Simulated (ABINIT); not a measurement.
## Rhodium (Fm-3m): electron-phonon coupling

How strong is the electron-phonon coupling in Rhodium (Fm-3m)?

Program: ABINIT 10.8.3. Level of theory: DFT LDA, scalar-relativistic, plane waves, PseudoDojo norm-conserving pseudopotentials. Results are calculated unless marked as measured.

The database entry behind the starting cell differs from later determinations by our own check (an axis about 0.2 % short against later determinations), so it need not match the best structure at ambient conditions.

## (1) Starting point

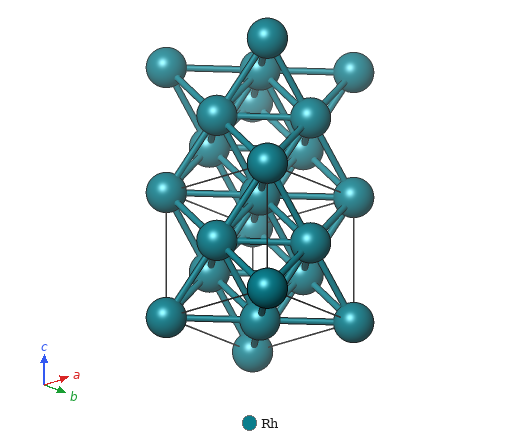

Start, viewed from a free direction; rhodium blue. 1×1×2 cells are drawn. This picture shows the conventional cell, with its axes. Some periodic images of atoms are drawn too.

Structure file:

```cif
data_structure
_symmetry_space_group_name_H-M 'Fm-3m'
_symmetry_Int_Tables_number 225
_cell_length_a 3.7957
_cell_length_b 3.7957
_cell_length_c 3.7957
_cell_angle_alpha 90.000
_cell_angle_beta 90.000
_cell_angle_gamma 90.000
_cell_volume 54.69
loop_
_atom_site_label
_atom_site_type_symbol
_atom_site_symmetry_multiplicity
_atom_site_Wyckoff_symbol
_atom_site_fract_x
_atom_site_fract_y
_atom_site_fract_z
_atom_site_occupancy
Rh1 Rh 4 a 0.00000 0.00000 0.00000 1
```

## (2) A first look

A first run with smearing and empty bands tells whether the crystal has a gap, which decides between fixed occupations and smearing later on.

File probe.abi:

```
# ground state
tolvrs 1.0d-08
prtden 1
prtwf 1

# basis, mesh and filling
ecut 40.0
ngkpt 8 8 8
nshiftk 1
shiftk 0.0 0.0 0.0
istwfk *1
occopt 7
tsmear 0.005
nband 15
nstep 100
diemac 9.0
prtebands 0
prtgsr 0

# cell and atoms
acell 5.071959174 5.071959174 5.071959174
rprim 
    0.0 0.7071067812 0.7071067812
    0.7071067812 0.0 0.7071067812
    0.7071067812 0.7071067812 0.0
ntypat 1
znucl 45
natom 1
typat 1
xred 
    0.0 0.0 0.0
pp_dirpath "./pseudo"
pseudos "Rh.upf"
```

Launch:

```sh
$ OMP_NUM_THREADS=1 mpirun -n 8 abinit probe.abi > probe.log
```

Numbers of over 12 decimals in the logs are rounded to 6 here.

probe.abo, the main output file:

```text
[banners, grids, parts of the stress and lines that vanish by symmetry left out]
- input  file    -> probe.abi
- output file    -> probe.abo
- root for input  files -> probei
[...]
Symmetries : space group Fm -3 m (#225); Bravais cF (face-center cubic)
[...]
mpw =        1139          nfft =       27000          nkpt =          29
[...]
== DATASET  1 ==================================================================
[...]
cutoff_energies: {ecut:  40.0, pawecutdg:  -1.0, }
[...]
ETOT  1  -117.25928088746    -1.173E+02 2.103E-01 1.267E+02
 ETOT  2  -117.28302855856    -2.375E-02 7.621E-03 1.429E+02
 ETOT  3  -117.32080175691    -3.777E-02 7.400E-03 3.670E-02
 ETOT  4  -117.32081845222    -1.670E-05 1.147E-03 5.005E-05
 ETOT  5  -117.32081846261    -1.039E-08 3.607E-04 2.595E-07
 ETOT  6  -117.32081846268    -6.708E-11 9.348E-05 4.176E-08
 ETOT  7  -117.32081846269    -9.038E-12 7.438E-05 2.095E-10
 At SCF step    7       vres2   =  2.09E-10 < tolvrs=  1.00E-08 =>converged.
[...]
sigma(1 1)=  3.23886324E-04  sigma(3 2)=  0.00000000E+00
  sigma(2 2)=  3.23886324E-04  sigma(3 1)=  0.00000000E+00
  sigma(3 3)=  3.23886324E-04  sigma(2 1)=  0.00000000E+00
[...]
convergence: {deltae: -9.038E-12, res2:  2.095E-10, residm:  7.438E-05, diffor: null, }
etotal    :  -1.17320818E+02
[...]
sigma(1 1)=  3.23886324E-04  sigma(3 2)=  0.00000000E+00
  sigma(2 2)=  3.23886324E-04  sigma(3 1)=  0.00000000E+00
  sigma(3 3)=  3.23886324E-04  sigma(2 1)=  0.00000000E+00
[...]
- sigma(1 1)=  9.52906465E+00  sigma(3 2)=  0.00000000E+00
- sigma(2 2)=  9.52906465E+00  sigma(3 1)=  0.00000000E+00
- sigma(3 3)=  9.52906465E+00  sigma(2 1)=  0.00000000E+00
[...]
fcart     -0.0000000000E+00 -0.0000000000E+00 -0.0000000000E+00
           strten      3.2388632417E-04  3.2388632417E-04  3.2388632417E-04
================================================================================

[key lines of the parts left out:]
pressure_GPa:  -9.5291E+00
```

It took 3 s on 8 MPI ranks of Arm Neoverse V2, shared host; 23 s of CPU time.

Numbers from this step:

```
volume per atom   : 13.67 Å³
pressure          : -9.529 GPa
gap on the k-mesh : 0 eV
```

No gap opens on this mesh, so smearing is kept; the printed pressure holds the stress of the finite basis too.

## (3) Relaxation

The harmonic expansion needs vanishing forces, and a free crystal bears no stress, so cell and atoms are brought to rest. Stress is more sensitive to the basis than forces are: the last 3 Ha under the cutoff are smoothed with ecutsm, and the cutoff is raised above that of the later runs.

File relax.abi:

```
# relaxation
ionmov 2
optcell 2
dilatmx 1.08
ntime 40
tolmxf 1.0d-05
tolvrs 1.0d-14
prtwf 0
prtden 0
chksymtnons 0

# basis, mesh and filling
ecut 49.0
ecutsm 3.0
ngkpt 12 12 12
nshiftk 1
shiftk 0.0 0.0 0.0
istwfk *1
occopt 7
tsmear 0.01
nband 15
nstep 100
diemac 1000000.0
prtebands 0
prtgsr 0

# cell and atoms
acell 5.071959174 5.071959174 5.071959174
rprim 
    0.0 0.7071067812 0.7071067812
    0.7071067812 0.0 0.7071067812
    0.7071067812 0.7071067812 0.0
ntypat 1
znucl 45
natom 1
typat 1
xred 
    0.0 0.0 0.0
pp_dirpath "./pseudo"
pseudos "Rh.upf"
```

Launch:

```sh
$ OMP_NUM_THREADS=1 mpirun -n 8 abinit relax.abi > relax.log
```

relax.abo, the main output file:

```text
[banners, grids, parts of the stress and lines that vanish by symmetry left out]
- input  file    -> relax.abi
- output file    -> relax.abo
- root for input  files -> relaxi
[...]
Symmetries : space group Fm -3 m (#225); Bravais cF (face-center cubic)
[...]
mpw =        1932          nfft =       46656          nkpt =          72
[...]
== DATASET  1 ==================================================================
[...]
cutoff_energies: {ecut:  49.0, pawecutdg:  -1.0, }
[...]
ETOT  1  -117.25636376585    -1.173E+02 3.242E-01 2.169E+02
 ETOT  2  -117.28975387034    -3.339E-02 1.134E-02 2.126E+02
 ETOT  3  -117.32295336589    -3.320E-02 6.439E-03 5.577E-02
 ETOT  4  -117.32296454119    -1.118E-05 3.397E-03 1.401E-03
 ETOT  5  -117.32296473005    -1.889E-07 1.024E-03 1.590E-05
[...]
At SCF step   10       vres2   =  2.40E-17 < tolvrs=  1.00E-14 =>converged.
[...]
sigma(1 1)=  3.05448577E-04  sigma(3 2)=  0.00000000E+00
  sigma(2 2)=  3.05448577E-04  sigma(3 1)=  0.00000000E+00
  sigma(3 3)=  3.05448577E-04  sigma(2 1)=  0.00000000E+00
[...]
convergence: {deltae:  2.558E-13, res2:  2.404E-17, residm:  3.286E-04, diffor: null, }
etotal    :  -1.17322965E+02
[...]
ETOT  1  -117.30966258282    -1.173E+02 4.031E-02 9.736E+01
[...]
At SCF step    9       vres2   =  8.65E-15 < tolvrs=  1.00E-14 =>converged.
[...]
sigma(1 1)=  3.36779484E-05  sigma(3 2)=  0.00000000E+00
  sigma(2 2)=  3.36779484E-05  sigma(3 1)=  0.00000000E+00
  sigma(3 3)=  3.36779484E-05  sigma(2 1)=  0.00000000E+00
[...]
convergence: {deltae:  3.695E-13, res2:  8.653E-15, residm:  8.100E-05, diffor: null, }
etotal    :  -1.17323401E+02
[...]
ETOT  1  -117.32321553805    -1.173E+02 7.321E-05 1.371E+00
[...]
At SCF step    8       vres2   =  7.50E-17 < tolvrs=  1.00E-14 =>converged.
[...]
sigma(1 1)= -1.86659713E-06  sigma(3 2)=  0.00000000E+00
  sigma(2 2)= -1.86659713E-06  sigma(3 1)=  0.00000000E+00
  sigma(3 3)= -1.86659713E-06  sigma(2 1)=  0.00000000E+00
[...]
convergence: {deltae:  4.377E-12, res2:  7.501E-17, residm:  1.953E-05, diffor: null, }
etotal    :  -1.17323405E+02
[...]
ETOT  1  -117.32340489801    -1.173E+02 1.350E-05 3.739E-03
[...]
ETOT  6  -117.32340541367     4.405E-12 7.779E-06 1.569E-13
 ETOT  7  -117.32340541367    -1.137E-13 1.010E-05 9.980E-17
 At SCF step    7       vres2   =  9.98E-17 < tolvrs=  1.00E-14 =>converged.
[...]
sigma(1 1)=  1.01940243E-08  sigma(3 2)=  0.00000000E+00
  sigma(2 2)=  1.01940243E-08  sigma(3 1)=  0.00000000E+00
  sigma(3 3)=  1.01940243E-08  sigma(2 1)=  0.00000000E+00
[...]
convergence: {deltae: -1.137E-13, res2:  9.980E-17, residm:  1.010E-05, diffor: null, }
etotal    :  -1.17323405E+02
[...]
At Broyd/MD step   4, gradients are converged :
[...]
sigma(1 1)=  1.01940243E-08  sigma(3 2)=  0.00000000E+00
  sigma(2 2)=  1.01940243E-08  sigma(3 1)=  0.00000000E+00
  sigma(3 3)=  1.01940243E-08  sigma(2 1)=  0.00000000E+00
[...]
- sigma(1 1)=  2.99918550E-04  sigma(3 2)=  0.00000000E+00
- sigma(2 2)=  2.99918549E-04  sigma(3 1)=  0.00000000E+00
- sigma(3 3)=  2.99918550E-04  sigma(2 1)=  0.00000000E+00
[...]
fcart     -0.0000000000E+00 -0.0000000000E+00 -0.0000000000E+00
           strten      1.0194024305E-08  1.0194024277E-08  1.0194024298E-08
================================================================================

[key lines of the parts left out:]
pressure_GPa:  -2.9992E-04
Total energy (etotal) [Ha]= -1.17323405413668E+02
```

Run time: 24 s. Hardware: 8 MPI ranks.

Step by step:

```
step  energy less that of the first step (eV)  largest force (eV/Å)  volume (Å³)
   1                                   0.0000                0.0000        13.67
   2                                  -0.0119                0.0000        13.30
   3                                  -0.0120                0.0000        13.25
   4                                  -0.0120                0.0000        13.26
```

```
conventional cell, symmetrised  before  after  change
                         a (Å)   3.796  3.757  -1.0 %
                         b (Å)   3.796  3.757  -1.0 %
                         c (Å)   3.796  3.757  -1.0 %
              volume (Å³/atom)   13.67  13.26  -3.0 %
```

The relaxed structure:

```cif
data_structure
_symmetry_space_group_name_H-M 'P 1'
_symmetry_Int_Tables_number 1
_cell_length_a 2.6566
_cell_length_b 2.6566
_cell_length_c 2.6566
_cell_angle_alpha 60.000
_cell_angle_beta 60.000
_cell_angle_gamma 60.000
_cell_volume 13.26
loop_
_atom_site_label
_atom_site_type_symbol
_atom_site_fract_x
_atom_site_fract_y
_atom_site_fract_z
_atom_site_occupancy
Rh1 Rh 0.00000 0.00000 0.00000 1
```

Read from the output:

| Quantity | Value |
| --- | --- |
| volume per atom | 13.26 Å³ |
| pressure | -3.00e-4 GPa |

The volume changes by -3.0 % in this run and stands -3.0 % from the first cell.

## (4) Ground state

First-order wavefunctions inherit every error of the ground state, hence the very tight tolvrs. Smearing stays on, as the first look found no gap above 0.3 eV.

File gs.abi:

```
# ground state
tolvrs 1.0d-16
prtden 1
prtwf 1

# basis, mesh and filling
ecut 40.0
ngkpt 12 12 12
nshiftk 1
shiftk 0.0 0.0 0.0
istwfk *1
occopt 7
tsmear 0.01
nband 15
nstep 100
diemac 1000000.0
prtebands 0
prtgsr 0

# cell and atoms
acell 5.020191108 5.020191108 5.020191108
rprim 
    0.0 0.7071067812 0.7071067812
    0.7071067812 0.0 0.7071067812
    0.7071067812 0.7071067812 0.0
ntypat 1
znucl 45
natom 1
typat 1
xred 
    0.0 0.0 0.0
pp_dirpath "./pseudo"
pseudos "Rh.upf"
```

Launch:

```sh
$ OMP_NUM_THREADS=1 mpirun -n 8 abinit gs.abi > gs.log
```

gs.abo, the main output file:

```text
[banners, grids, parts of the stress and lines that vanish by symmetry left out]
- input  file    -> gs.abi
- output file    -> gs.abo
- root for input  files -> gsi
[...]
Symmetries : space group Fm -3 m (#225); Bravais cF (face-center cubic)
[...]
mpw =        1106          nfft =       27000          nkpt =          72
[...]
== DATASET  1 ==================================================================
[...]
cutoff_energies: {ecut:  40.0, pawecutdg:  -1.0, }
[...]
ETOT  1  -117.26089470555    -1.173E+02 1.608E-01 1.255E+02
 ETOT  2  -117.29140293315    -3.051E-02 1.454E-02 1.203E+02
 ETOT  3  -117.32312646887    -3.172E-02 6.660E-03 1.075E-02
 ETOT  4  -117.32313361819    -7.149E-06 2.047E-03 6.020E-04
 ETOT  5  -117.32313375990    -1.417E-07 1.212E-03 3.239E-06
[...]
ETOT  9  -117.32313376078    -5.684E-14 1.603E-04 5.775E-15
 ETOT 10  -117.32313376077     5.400E-12 2.961E-04 9.236E-20
 At SCF step   10       vres2   =  9.24E-20 < tolvrs=  1.00E-16 =>converged.
[...]
sigma(1 1)=  4.39316546E-05  sigma(3 2)=  0.00000000E+00
  sigma(2 2)=  4.39316546E-05  sigma(3 1)=  0.00000000E+00
  sigma(3 3)=  4.39316546E-05  sigma(2 1)=  0.00000000E+00
[...]
convergence: {deltae:  5.400E-12, res2:  9.236E-20, residm:  2.961E-04, diffor: null, }
etotal    :  -1.17323134E+02
[...]
sigma(1 1)=  4.39316546E-05  sigma(3 2)=  0.00000000E+00
  sigma(2 2)=  4.39316546E-05  sigma(3 1)=  0.00000000E+00
  sigma(3 3)=  4.39316546E-05  sigma(2 1)=  0.00000000E+00
[...]
- sigma(1 1)=  1.29251390E+00  sigma(3 2)=  0.00000000E+00
- sigma(2 2)=  1.29251390E+00  sigma(3 1)=  0.00000000E+00
- sigma(3 3)=  1.29251390E+00  sigma(2 1)=  0.00000000E+00
[...]
fcart     -0.0000000000E+00 -0.0000000000E+00 -0.0000000000E+00
           strten      4.3931654597E-05  4.3931654597E-05  4.3931654597E-05
================================================================================

[key lines of the parts left out:]
pressure_GPa:  -1.2925E+00
```

Elapsed: 5.8 s, on 8 MPI ranks.

Numbers from this step:

```yaml
pressure: -1.293 GPa
```

The cell stands at -1.3 GPa: the relaxation ran with a smoothed and higher cutoff, and the difference is a stress of the finite basis.

[end of part 1 of 5]

[Host names and launcher messages were left out of these logs when they were recorded.]

[Logs are printed without paths, hosts, clocks, repeated set-up lines and the standing remarks that a program may print on its own settings, such as how far it seeks lower states.]

[Hosts, paths, dates, database ids (printed as entryN), source tags and the programs' standing remarks are cut or masked in the printed files.]
